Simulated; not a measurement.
# Collinear magnetic orders of EuAs2Rh2

A self-consistent run ends on one state, which hangs on the start. Several orders of EuAs2Rh2 are therefore started and their energies compared.

Program: an electronic-structure code. Level of theory: PBEsol with U = 6 eV on Eu f; plane-wave spin-polarised DFT, collinear, default PAW files, self-consistent single point. Results are calculated unless marked as measured.

## Step 1: Set-up

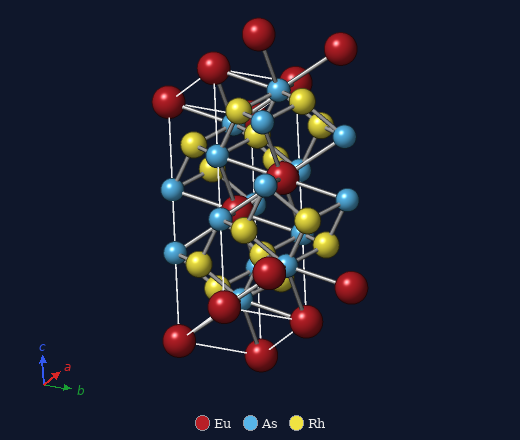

The cell as given, from a free direction (europium red, arsenic blue, rhodium yellow). 2×1×1 cells are drawn. This picture shows the conventional cell, with its axes. Some periodic images of atoms are drawn too.

## Step 2: Start 1: ferro +

A self-consistent run from these starting moments shows which magnetic state they lead to.

All moments start parallel, the simplest order.

The input, input.yaml:

```yaml
crystal:
  lattice:
    - [-2.0375, 2.0375, 5.6475]
    - [2.0375, -2.0375, 5.6475]
    - [2.0375, 2.0375, -5.6475]
  atoms:
    - { symbol: Eu, position: [0.0, 0.0, 0.0], spin: 7.0 }
    - { symbol: As, position: [0.63255197, 0.63255197, 0.0] }
    - { symbol: As, position: [0.36744803, 0.36744803, 0.0] }
    - { symbol: Rh, position: [0.75, 0.25, 0.5] }
    - { symbol: Rh, position: [0.25, 0.75, 0.5] }
magnetization:
  spin_polarized: true
kpoints:
  mp_grid: { grid: [14, 14, 14] }
hamiltonian:
  xc: pbesol
  hubbard:
    sites: [{ species: Eu, l: f, u_eff: 6.0 }]
    projectors: ortho-atomic
scf:
  occupations: { method: fermi_dirac, width: 0.15 }
  lower_state_search: "off"
checkpoint:
  write: ground.run
  compress: false
  write_wavefunctions: false
  write_every: 100000
```

Started as:

```console
> dft run input.yaml --threads 8 --pin off --max-ram 15360MiB --backend cpu --events-out ev --progress --plain --runs-dir out
```

Numbers of over 12 decimals in the logs are rounded to 6 here.

What it wrote:

```text
basis.fft_grid_basis auto: the FFT boxes are laid along the combinations [[1, 0, 1], [0, 1, 1], [0, 0, 1]] of the cell's own vectors, 4.075, 4.075 and 6.340 Å long. The dense box has 30×30×45 points. Along the cell's own vectors, as sized, it would have 45×45×45, 2.25 times as many. Of the 16 symmetry operations that the crystal satisfies within crystal.symmetry.tolerance (time reversal apart; of a slab, those that k [...]
band count auto-derived: 54, from the close of a first SCF at 53 (N_el = 81.0; filled up to band 41; 53 by the electrons, moments and atoms)
Engine: dft, aarch64-unknown-linux-gnu
Pseudopotentials: kind: paw
Pseudopotential: Eu, paw, valence charge 17, recommended cutoff 420 eV (normal), Eu.paw
Pseudopotential: As, paw, valence charge 15, recommended cutoff 420 eV (normal), As.paw
Pseudopotential: Rh, paw, valence charge 17, recommended cutoff 420 eV (normal), Rh.paw
Functional definition: PBEsol
  exchange = pbesol_x
  correlation = pbesol_c
Crystal: 5 atoms, lattice volume = 93.780 Å³
Basis set: ecut = 420 eV, 1847 PW (Γ), FFT grids on a1+a3, a2+a3, a3
Bands: 53, of which v1, the nominal top of the filled ones, is band 41 counted from 1 (40 counted from 0)
Symmetry: 16 space group operations
Space group: I4/mmm (ITA 139), of the structure as read, at distance tolerance 4.5e-5 Å
Magnetic group: BNS 139.531 (UNI 1191), of the structure as read, at distance tolerance 4.5e-5 Å
k-points: 244 of 2744
Non-local potential: Eu, projectors of the file, l = 0: 3, l = 1: 2, l = 2: 2, l = 3: 3
Non-local potential: As, projectors of the file, l = 0: 2, l = 1: 2, l = 2: 3, l = 3: 1
Non-local potential: Rh, projectors of the file, l = 0: 3, l = 1: 2, l = 2: 2, l = 3: 1
PAW form: soft (Blöchl's): semilocal exchange-correlation on the pseudo side does not see the compensation charge
PAW frozen core: Eu, regenerated for the run's functional, and the local potential with it (the file was generated under x = pbe(κ = 0.804, μ = 0.219515), c = pbe(β = 0.066725))
PAW frozen core: As, regenerated for the run's functional, and the local potential with it (the file was generated under x = pbe(κ = 0.804, μ = 0.219515), c = pbe(β = 0.066725))
PAW frozen core: Rh, regenerated for the run's functional, and the local potential with it (the file was generated under x = pbe(κ = 0.804, μ = 0.219515), c = pbe(β = 0.066725))
PAW one-centre angular grid: Eu, 590 points (default); XC on 64 Gauss nodes
PAW one-centre angular grid: As, 590 points (default); XC on 64 Gauss nodes
PAW one-centre angular grid: Rh, 590 points (default); XC on 64 Gauss nodes
Initial density: superposition of atomic densities (chi_scale 0.1, normalization cell)
Starting moments: Σ|m| = 7 μB on 1 of 5 sites
Initial wavefunctions: pseudopotential atomic-orbital guess
Functional: x = pbesol(κ = 0.804, μ = 0.123457), c = pbesol(β = 0.046)
SCF iter   1: F=—  HF=-30971.359041 eV  |F-HF|=—  |Δ(HF+E_count)|=         —  Δρ=2.16e-1 (↑2.16e-1 ↓1.65e-1)  dr2=1.11e1  dr2_m=2.97e1  M=7.585 μB ∫|m|=7.672 μB  β_m=1.00  ethr=3.10e-3  ⟨swp⟩=6.0  Hψ=85881  notcnv=0  defer=4
preconditioner: auto → Kerker (q_TF=auto, 2.662 Å⁻¹)  [metal: Δε(μ)=0.006 eV  Ē_g=9.980 eV  σ=0.150 eV  W_gap=0.01  n_scr=32 (ndim 8)  ℏωp=25.1 eV  f_vac=0.000  D(μ)=2.65/eV (n_scr^D=16)]
spin=Collinear: Kerker preconditioning applied to the charge; magnetization (m = ρ↑ − ρ↓) channel mixes plain (no charge-response kernel on spin).
SCF iter   2: F=—  HF=-30963.312909 eV  |F-HF|=—  |Δ(HF+E_count)|=    8.05e0  Δρ=4.14e-2 (↑4.14e-2 ↓2.21e-2)  dr2=1.51e0  dr2_m=5.78e-1  M=7.315 μB ∫|m|=7.412 μB  β_m=1.00  ethr=3.10e-3  ⟨swp⟩=3.5  Hψ=65543  notcnv=0  defer=56
SCF iter   3: F=—  HF=-30965.976750 eV  |F-HF|=—  |Δ(HF+E_count)|=    2.66e0  Δρ=1.36e-2 (↑1.36e-2 ↓7.46e-3)  dr2=3.37e-1  dr2_m=2.15e-2  M=7.222 μB ∫|m|=7.298 μB  β_m=1.00  ethr=1.87e-3  ⟨swp⟩=3.2  Hψ=58092  notcnv=0  defer=1294
SCF iter   4: F=—  HF=-30968.860016 eV  |F-HF|=—  |Δ(HF+E_count)|=    2.88e0  Δρ=4.69e-3 (↑4.35e-3 ↓4.69e-3)  dr2=8.38e-2  dr2_m=3.14e-3  M=7.192 μB ∫|m|=7.260 μB  β_m=1.00  ethr=4.16e-4  ⟨swp⟩=2.6  Hψ=47969  notcnv=0  defer=1493
SCF iter   5: F=—  HF=-30970.641864 eV  |F-HF|=—  |Δ(HF+E_count)|=    1.78e0  Δρ=4.07e-3 (↑4.07e-3 ↓2.43e-3)  dr2=1.21e-2  dr2_m=6.81e-3  M=7.177 μB ∫|m|=7.241 μB  β_m=0.30  ethr=1.04e-4  ⟨swp⟩=2.5  Hψ=46250  notcnv=0  defer=1504
Mixer restart at iter 5: flushing history
spin-set hold released at iteration 5 (site moments contracting): the magnetisation degrees of freedom join the quasi-Newton model from the next iteration; the mixer history was flushed
SCF iter   6: F=—  HF=-30971.261080 eV  |F-HF|=—  |Δ(HF+E_count)|=   6.19e-1  Δρ=2.84e-3 (↑2.70e-3 ↓2.84e-3)  dr2=7.67e-3  dr2_m=5.31e-3  M=7.180 μB ∫|m|=7.242 μB  β_m=0.65  ethr=1.50e-5  ⟨swp⟩=2.1  Hψ=44318  notcnv=0  defer=1499
SCF iter   7: F=—  HF=-30971.893649 eV  |F-HF|=—  |Δ(HF+E_count)|=   6.33e-1  Δρ=5.29e-3 (↑5.29e-3 ↓9.48e-4)  dr2=1.78e-2  dr2_m=8.01e-3  M=7.171 μB ∫|m|=7.231 μB  β_m=0.54  ethr=9.47e-6  ⟨swp⟩=3.0  Hψ=60010  notcnv=0  defer=1496
SCF iter   8: F=—  HF=-30971.887211 eV  |F-HF|=—  |Δ(HF+E_count)|=   6.44e-3  Δρ=1.37e-3 (↑1.37e-3 ↓8.96e-4)  dr2=1.09e-3  dr2_m=1.01e-3  M=7.184 μB ∫|m|=7.243 μB  β_m=0.77  ethr=9.47e-6  ⟨swp⟩=2.1  Hψ=44522  notcnv=0  defer=1497
SCF iter   9: F=—  HF=-30971.888060 eV  |F-HF|=—  |Δ(HF+E_count)|=   8.48e-4  Δρ=4.33e-4 (↑4.33e-4 ↓2.21e-4)  dr2=5.74e-4  dr2_m=5.50e-5  M=7.188 μB ∫|m|=7.248 μB  β_m=0.84  ethr=1.34e-6  ⟨swp⟩=2.1  Hψ=38357  notcnv=0  defer=1492
SCF iter  10: F=—  HF=-30971.888026 eV  |F-HF|=—  |Δ(HF+E_count)|=   3.38e-5  Δρ=1.74e-4 (↑1.52e-4 ↓1.74e-4)  dr2=1.19e-4  dr2_m=1.20e-6  M=7.191 μB ∫|m|=7.251 μB  β_m=0.71  ethr=7.09e-7  ⟨swp⟩=2.7  Hψ=39716  notcnv=0  defer=1492
SCF iter  11: F=—  HF=-30971.888004 eV  |F-HF|=—  |Δ(HF+E_count)|=   2.14e-5  Δρ=6.83e-5 (↑6.83e-5 ↓5.77e-5)  dr2=4.81e-5  dr2_m=6.05e-7  M=7.192 μB ∫|m|=7.252 μB  β_m=0.86  ethr=1.46e-7  ⟨swp⟩=2.0  Hψ=40065  notcnv=0  defer=1492
SCF iter  12: F=—  HF=-30971.888000 eV  |F-HF|=—  |Δ(HF+E_count)|=   4.09e-6  Δρ=1.72e-5 (↑1.58e-5 ↓1.72e-5)  dr2=3.18e-6  dr2_m=3.21e-8  M=7.194 μB ∫|m|=7.253 μB  β_m=0.79  ethr=5.94e-8  ⟨swp⟩=1.8  Hψ=29299  notcnv=0  defer=1520
SCF iter  13: F=—  HF=-30971.888000 eV  |F-HF|=—  |Δ(HF+E_count)|=   6.69e-7  Δρ=5.91e-6 (↑5.91e-6 ↓5.01e-6)  dr2=2.10e-7  dr2_m=3.52e-9  M=7.194 μB ∫|m|=7.254 μB  β_m=0.78  ethr=3.93e-9  ⟨swp⟩=2.0  Hψ=40898  notcnv=0  defer=1520
SCF iter  14: F=-30971.888000 eV  HF=-30971.888000 eV  |F-HF|=1.86e-8  |Δ(HF+E_count)|=   2.78e-8  Δρ=3.33e-6 (↑2.44e-6 ↓3.33e-6)  dr2=3.57e-8  dr2_m=1.68e-9  M=7.194 μB ∫|m|=7.254 μB  ethr=1.23e-10  ⟨swp⟩=9.0  Hψ=93317  notcnv=0
SCF 1, on 53 bands, converged in 14 iterations: F = -30971.888000 eV; the run's SCF on all bands comes behind
  greatest PAW one-centre occupation: 1.000 electrons in one spin orbital (limit 2), on the Eu atom at site 0 (counted from 0), in its partial waves of l = 0
The result of the SCF on 53 bands, without forces or a stress, told ahead of the SCF on all bands, whose result is the run's:
SCF converged after 14 iterations
Magnetization: 7.1940 μB (44.0970 up, 36.9030 down)
Absolute magnetization: 7.2524 μB (∫|ρ↑−ρ↓|, with the PAW one-centre terms)
Spin contamination: 0.1993 ħ² per cell (⟨S²⟩ above its minimum at these occupations)
Per-site moments (μB) at R_I (Å): [(6.932409, 1.339472), (-0.00754585, 1.002910), (-0.00754585, 1.002910), (0.030991, 1.002910), (0.030991, 1.002910)]
Free energy (F): -30971.888000 eV
Harris-Foulkes:  -30971.888000 eV  (|F-HF|=1.86e-8)
Internal energy: -30971.625847 eV  (E = F + TS)
E sigma→0 (E₀):  -30971.756923 eV
Entropy (-TS):   -0.262153 eV (-52.431 meV/atom)
Fermi energy:    15.890747 eV
--- Per-component energies (eV) ---
  E_band       = -647.877788
  E_kinetic    = 1713.389517
  E_local      = -9212.719267  (includes V_loc(G=0)·N_el)
  E_nonlocal   = -135.551390
  E_hartree    = 4122.404510
  E_xc         = -776.827397
  E_vxc        = -920.016791  (∫ρ·V_xc dr)
  E_hubbard    = 0.222079  (on-site DFT+U / exact-exchange correction)
  E_vhub       = -20.397966  (the Hubbard potential's part of the band-sum identity)
  E_paw        = -16929.407259  (= ΣΔE_a)
  E_vpaw       = -317.397922  (= ΣTr[D̂ρ^β])
  E_aug_tail   = 0.001625  (compensation charges beyond the density's cutoff)
  E_ewald      = -9756.210353
  E_core_change = 3.072088  (= ΣΔE_core)
  E_smearing   = -0.262153  (= −TS)
  E_closure    = 0.000000  (closes the sum)
  Σ components = -30971.888000   (vs F -30971.888000, Δ=0.00e0)
--- Band table (eV; the first three rows and the last of 488) ---
  k-point 0 ↑: bands = [... 37 lower, 14.0586, 14.0586, 14.3239, 14.5088, 14.7611, 14.7611, 15.6826, 15.8607, ... 8 higher]
  k-point 1 ↑: bands = [... 37 lower, 14.0429, 14.0778, 14.2610, 14.4183, 14.5647, 14.6822, 15.7756, 15.7929, ... 8 higher]
  k-point 2 ↑: bands = [... 37 lower, 14.0525, 14.0764, 14.1774, 14.2240, 14.2523, 14.4942, 15.6061, 15.9608, ... 8 higher]
  k-point 243 ↓: bands = [... 37 lower, 16.0360, 17.6080, 18.6421, 18.6421, 19.2032, 20.4448, 21.0862, 21.2006, ... 8 higher]
Bands: 54, of which v1, the nominal top of the filled ones, is band 41 counted from 1 (40 counted from 0)
Initial density: handed on by an earlier stage of this run
Starting moments: Σ|m| = 7 μB on 1 of 5 sites; this step starts from the density that it was given
iter 1 solved again at ethr=1.83e-7 eV; its pass at ethr=3.10e-3 eV (dr2=1.48e-4 eV) is discarded
SCF iter   1: F=—  HF=-30971.887999 eV  |F-HF|=—  |Δ(HF+E_count)|=         —  Δρ=3.51e-6 (↑2.53e-6 ↓3.51e-6)  dr2=3.85e-8  dr2_m=1.68e-9  M=7.194 μB ∫|m|=7.254 μB  β_m=0.30  ethr=1.83e-7  ⟨swp⟩=3.6  Hψ=170899  notcnv=0
eigensolver tolerance schedule: the retry pair's looser diagonalisation over-reported the residual by 3841.89 of it (diagonalisation noise at 0.29 of the residual, at the tolerance the schedule requests for it); recorded, not acted on — ethr = c·dr2/N_el stays at c = 1.0e-1
preconditioner: auto → Kerker (q_TF=auto, 2.662 Å⁻¹)  [metal: Δε(μ)=0.002 eV  Ē_g=10.877 eV  σ=0.150 eV  W_gap=0.00  n_scr=32 (ndim 8)  ℏωp=25.1 eV  f_vac=0.000  D(μ)=3.59/eV (n_scr^D=32)]
spin=Collinear: Kerker preconditioning applied to the charge; magnetization (m = ρ↑ − ρ↓) channel mixes plain (no charge-response kernel on spin).
SCF iter   2: F=—  HF=-30971.888000 eV  |F-HF|=—  |Δ(HF+E_count)|=   5.60e-8  Δρ=2.58e-6 (↑1.87e-6 ↓2.58e-6)  dr2=2.22e-8  dr2_m=1.01e-9  M=7.194 μB ∫|m|=7.254 μB  β_m=0.55  ethr=4.76e-11  ⟨swp⟩=8.0  Hψ=110018  notcnv=0
SCF iter   3: F=-30971.888000 eV  HF=-30971.888000 eV  |F-HF|=2.97e-9  |Δ(HF+E_count)|=   1.72e-9  Δρ=1.09e-6 (↑9.54e-7 ↓1.09e-6)  dr2=6.34e-9  dr2_m=1.85e-10  M=7.194 μB ∫|m|=7.254 μB  ethr=2.74e-11  ⟨swp⟩=1.4  Hψ=60891  notcnv=0
SCF 2 converged in 3 iterations: F = -30971.888000 eV  dr2 = 6.34e-9
SCF converged after 17 iterations (14 of them on 53 bands)
Magnetization: 7.1940 μB (44.0970 up, 36.9030 down)
Absolute magnetization: 7.2524 μB (∫|ρ↑−ρ↓|, with the PAW one-centre terms)
Spin contamination: 0.1993 ħ² per cell (⟨S²⟩ above its minimum at these occupations)
Per-site moments (μB) at R_I (Å): [(6.932411, 1.339472), (-0.00754583, 1.002910), (-0.00754583, 1.002910), (0.030996, 1.002910), (0.030996, 1.002910)]
Free energy (F): -30971.888000 eV
Harris-Foulkes:  -30971.888000 eV  (|F-HF|=2.97e-9)
Internal energy: -30971.625848 eV  (E = F + TS)
E sigma→0 (E₀):  -30971.756924 eV
Entropy (-TS):   -0.262152 eV (-52.430 meV/atom)
Fermi energy:    15.890737 eV
--- Per-component energies (eV) ---
  E_band       = -647.882024
  E_kinetic    = 1713.389514
  E_local      = -9212.720019  (includes V_loc(G=0)·N_el)
  E_nonlocal   = -135.552946
  E_hartree    = 4122.405223
  E_xc         = -776.827471
  E_vxc        = -920.016861  (∫ρ·V_xc dr)
  E_hubbard    = 0.222073  (on-site DFT+U / exact-exchange correction)
  E_vhub       = -20.397907  (the Hubbard potential's part of the band-sum identity)
  E_paw        = -16929.405581  (= ΣΔE_a)
  E_vpaw       = -317.397011  (= ΣTr[D̂ρ^β])
  E_aug_tail   = 0.001625  (compensation charges beyond the density's cutoff)
  E_ewald      = -9756.210353
  E_core_change = 3.072088  (= ΣΔE_core)
  E_smearing   = -0.262152  (= −TS)
  E_closure    = 0.000000  (closes the sum)
  Σ components = -30971.888000   (vs F -30971.888000, Δ=0.00e0)
--- Band table (eV; the first three rows and the last of 488) ---
  k-point 0 ↑: bands = [... 37 lower, 14.0585, 14.0585, 14.3238, 14.5088, 14.7611, 14.7611, 15.6826, 15.8607, ... 9 higher]
  k-point 1 ↑: bands = [... 37 lower, 14.0428, 14.0777, 14.2609, 14.4183, 14.5647, 14.6822, 15.7756, 15.7929, ... 9 higher]
  k-point 2 ↑: bands = [... 37 lower, 14.0525, 14.0764, 14.1774, 14.2240, 14.2523, 14.4942, 15.6061, 15.9608, ... 9 higher]
  k-point 243 ↓: bands = [... 37 lower, 16.0360, 17.6080, 18.6421, 18.6421, 19.2032, 20.4447, 21.0861, 21.2006, ... 9 higher]
Occupation matrices written to <dir>
```

Elapsed: 41 s, on 8 threads of Arm Neoverse V2, shared host; peak memory 2.2 GiB.

Site moment by atom:

| atom | site moment (μB) |
| --- | --- |
| Eu1 | 6.93 |
| As2 | -0.01 |
| As3 | -0.01 |
| Rh4 | 0.03 |
| Rh5 | 0.03 |

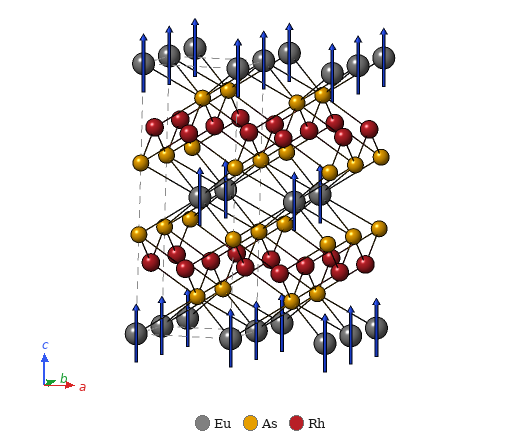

Site moment as arrows, the longest 6.93 μB. Up and down stand for the sign. Arrows give size and sign along the axis of quantisation, drawn up and down the page. 2×2×1 conventional cells are drawn. Some periodic images of atoms are drawn too.

The run ends ferromagnetic, with moments up to 6.93 μB.

(Continued in part 2 of 2.)

[Logs and program files are shortened in this print: banners, set-up blocks, solver, clock and traceback lines can be left out without a mark of their own.]

[Logs are printed without paths, hosts, clocks, repeated set-up lines and the standing remarks that a program may print on its own settings, such as how far it seeks lower states.]

[Hosts, paths, dates, database ids (printed as entryN), source tags and the programs' standing remarks are cut or masked in the printed files.]

[Where a cell is said to come from a database of computed structures, the database is the Materials Project.]
